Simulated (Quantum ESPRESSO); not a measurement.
# Monolayer Bi2Te3: surface electronic structure

Aim: the bands that angle-resolved photoemission would see on monolayer Bi2Te3, and the vacuum level. Spin–orbit coupling is left out of the bands unless a step names it.

Program: Quantum ESPRESSO 7.5. Level of theory: DFT, PBEsol, plane waves, norm-conserving PseudoDojo pseudopotentials, scalar-relativistic. Results are calculated unless marked as measured.

### Step 1. Set-up

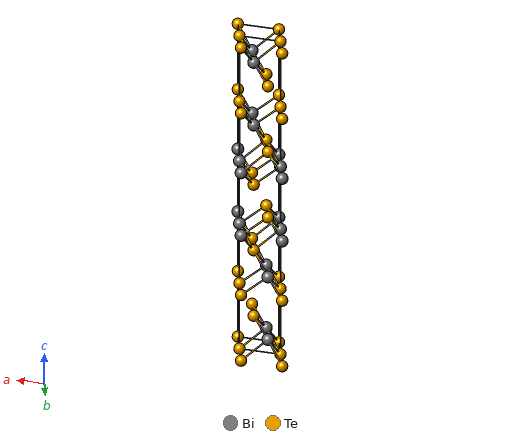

The cell as given, from a free direction (bismuth grey, tellurium orange). 1×2×1 cells are drawn. This picture shows the conventional cell, with its axes. Bonds to atoms that aren't drawn are left out. Some periodic images of atoms are drawn too.

### Step 2. The crystal that the slab is cut from: self-consistent run

The crystal itself, as given and without relaxation, is the reference for what the surface changes.

scf.in

```
&control
  calculation = 'scf'
  prefix = 'pes'
  outdir = './tmp'
  pseudo_dir = './pp'
  tprnfor = .true.
  tstress = .true.
/
&system
  ibrav = 0
  nat = 5
  ntyp = 2
  ecutwfc = 80.0
  ecutrho = 320.0
  occupations = 'smearing'
  nbnd = 51
  smearing = 'fd'
  degauss = 0.00147
/
&electrons
  conv_thr = 3e-08
  mixing_beta = 0.5
  electron_maxstep = 120
/
ATOMIC_SPECIES
Bi 208.9804 Bi.upf
Te 127.6000 Te.upf
CELL_PARAMETERS angstrom
 2.193000000 1.266129140 10.165666667
 -2.193000000 1.266129140 10.165666667
 0.000000000 -2.532258281 10.165666667
ATOMIC_POSITIONS crystal
Bi 0.600000000 0.600000000 0.600000000
Bi 0.400000000 0.400000000 0.400000000
Te 0.790500000 0.790500000 0.790500000
Te 0.209500000 0.209500000 0.209500000
Te 0.000000000 0.000000000 0.000000000
K_POINTS automatic
8 8 8 0 0 0
```

Launch:

```sh
OMP_NUM_THREADS=1 mpirun -n 4 pw.x -nk 4 -in scf.in > scf.out
```

The program printed:

```text
Program PWSCF v.7.5 starts

     This program is part of the open-source Quantum ESPRESSO suite
     for quantum simulation of materials; please cite
         "P. Giannozzi et al., J. Phys.:Condens. Matter 21 395502 (2009);
         "P. Giannozzi et al., J. Phys.:Condens. Matter 29 465901 (2017);
         "P. Giannozzi et al., J. Chem. Phys. 152 154105 (2020);
          URL
     in publications or presentations arising from this work. More details at

     Parallel version (MPI & OpenMP), running on       4 processor cores
     Number of MPI processes:                 4
     Threads/MPI process:                     1

     MPI processes distributed on     1 nodes
     557411 MiB available memory on the printing compute node when the environment starts

     Current dimensions of program PWSCF are:
     Max number of different atomic species (ntypx) = 10
     Max number of k-points (npk) =  40000
     Max angular momentum in pseudopotentials (lmaxx) =  4
     Message from routine setup:
     using ibrav=0 with symmetry is DISCOURAGED, use correct ibrav instead

     K-points division:     npool     =       4
     Subspace diagonalization in iterative solution of the eigenvalue problem:
     a serial algorithm will be used

     G-vector sticks info
     --------------------
     sticks:   dense  smooth     PW     G-vecs:    dense   smooth      PW
     Sum        4089    4089   1199               110629   110629   17663

     Using Slab Decomposition

     bravais-lattice index     =            0
     lattice parameter (alat)  =      19.7974  a.u.
     unit-cell volume          =    1142.8793 (a.u.)^3
     number of atoms/cell      =            5
     number of atomic types    =            2
     number of electrons       =        78.00
     number of Kohn-Sham states=           51
     kinetic-energy cutoff     =      80.0000  Ry
     charge density cutoff     =     320.0000  Ry
     scf convergence threshold =      3.0E-08
     mixing beta               =       0.5000
     number of iterations used =            8  plain     mixing
     Exchange-correlation= PBESOL
                           (   1   4  10   8   0   0   0)

     celldm(1)=  19.797360  celldm(2)=   0.000000  celldm(3)=   0.000000
     celldm(4)=   0.000000  celldm(5)=   0.000000  celldm(6)=   0.000000

     crystal axes: (cart. coord. in units of alat)
               a(1) = (   0.209329   0.120856   0.970348 )
               a(2) = (  -0.209329   0.120856   0.970348 )
               a(3) = (   0.000000  -0.241713   0.970348 )

     reciprocal axes: (cart. coord. in units 2 pi/alat)
               b(1) = (  2.388580  1.379047  0.343519 )
               b(2) = ( -2.388580  1.379047  0.343519 )
               b(3) = (  0.000000 -2.758095  0.343519 )

     PseudoPot. # 1 for Bi read from file:
     ./pp/Bi.upf
     Pseudo is Norm-conserving + core correction, Zval = 15.0
[...]
Te               16.00   127.60000     Te( 1.00)

     12 Sym. Ops., with inversion, found

   Cartesian axes

     site n.     atom                  positions (alat units)
         1        Bi     tau(   1) = (   0.0000000  -0.0000000   1.7466261  )
         2        Bi     tau(   2) = (   0.0000000  -0.0000000   1.1644174  )
         3        Te     tau(   3) = (   0.0000000  -0.0000000   2.3011799  )
         4        Te     tau(   4) = (   0.0000000  -0.0000000   0.6098636  )
         5        Te     tau(   5) = (   0.0000000   0.0000000   0.0000000  )

     number of k points=    65  Fermi-Dirac smearing, width (Ry)=  0.0015
                       cart. coord. in units 2pi/alat
        k(    1) = (   0.0000000   0.0000000   0.0000000), wk =   0.0039062
        k(    2) = (   0.0000000  -0.3447618   0.0429399), wk =   0.0234375
        k(    3) = (   0.0000000  -0.6895237   0.0858799), wk =   0.0234375
[...]
k(   64) = (   2.0900075   0.8619046  -0.1717597), wk =   0.0234375
        k(   65) = (  -0.0000000   0.0000000  -0.5152791), wk =   0.0039062

     Dense  grid:   110629 G-vectors     FFT dimensions: ( 120, 120, 120)

     Estimated max dynamical RAM per process >     426.84 MB

     Estimated total dynamical RAM >       1.59 GB

     Initial potential from superposition of free atoms

     starting charge      77.9979, renormalised to      78.0000
     Starting wfcs are   45 randomized atomic wfcs +    6 random wfcs

     total cpu time spent up to now is       40.1 secs

     per-process dynamical memory:   399.9 Mb

     Self-consistent Calculation

     iteration #  1     ecut=    80.00 Ry     beta= 0.50
     Davidson diagonalization with overlap
     ethr =  1.00E-02,  avg # of iterations =  5.8

     Threshold (ethr) on eigenvalues was too large:
     Diagonalizing with lowered threshold

     Davidson diagonalization with overlap
     ethr =  1.20E-04,  avg # of iterations =  7.4

     total cpu time spent up to now is      256.5 secs

     total energy              =    -955.84057546 Ry
     estimated scf accuracy    <       0.09036491 Ry

     iteration #  2     ecut=    80.00 Ry     beta= 0.50
     Davidson diagonalization with overlap
     ethr =  1.16E-04,  avg # of iterations =  3.6

     total cpu time spent up to now is      373.1 secs

     total energy              =    -955.82595585 Ry
     estimated scf accuracy    <       0.23496466 Ry

     iteration #  3     ecut=    80.00 Ry     beta= 0.50
     Davidson diagonalization with overlap
     ethr =  1.16E-04,  avg # of iterations =  3.4

     total cpu time spent up to now is      483.6 secs

     total energy              =    -955.86190422 Ry
     estimated scf accuracy    <       0.08708029 Ry

     iteration #  4     ecut=    80.00 Ry     beta= 0.50
     Davidson diagonalization with overlap
     ethr =  1.12E-04,  avg # of iterations =  1.2

     total cpu time spent up to now is      589.8 secs

     total energy              =    -955.87071965 Ry
     estimated scf accuracy    <       0.00119952 Ry

     iteration #  5     ecut=    80.00 Ry     beta= 0.50
     Davidson diagonalization with overlap
     ethr =  1.54E-06,  avg # of iterations =  6.5

     total cpu time spent up to now is      694.7 secs

     total energy              =    -955.87084514 Ry
     estimated scf accuracy    <       0.00005596 Ry

     iteration #  6     ecut=    80.00 Ry     beta= 0.50
     Davidson diagonalization with overlap
```

It took 12 min on 4 MPI ranks of Intel Xeon 6975P-C (Granite Rapids), shared host.

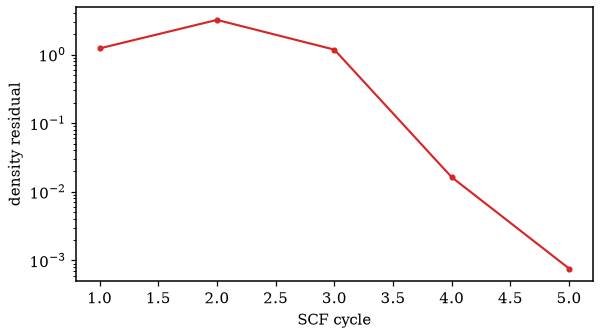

Residual by cycle in this run.

The run was cut off at its time limit.

After 5 cycles the residual stands at 7.6e-4.

[end of part 1 of 4]

[Logs are printed without paths, hosts, clocks, repeated set-up lines and the standing remarks that a program may print on its own settings, such as how far it seeks lower states.]

[Hosts, paths, dates, database ids (printed as entryN), source tags and the programs' standing remarks are cut or masked in the printed files.]

[Maps of the electrostatic potential energy from the unnamed code leave out the sawtooth potential of an applied field or a dipole correction, so their vacuum need not be flat; work functions include it.]
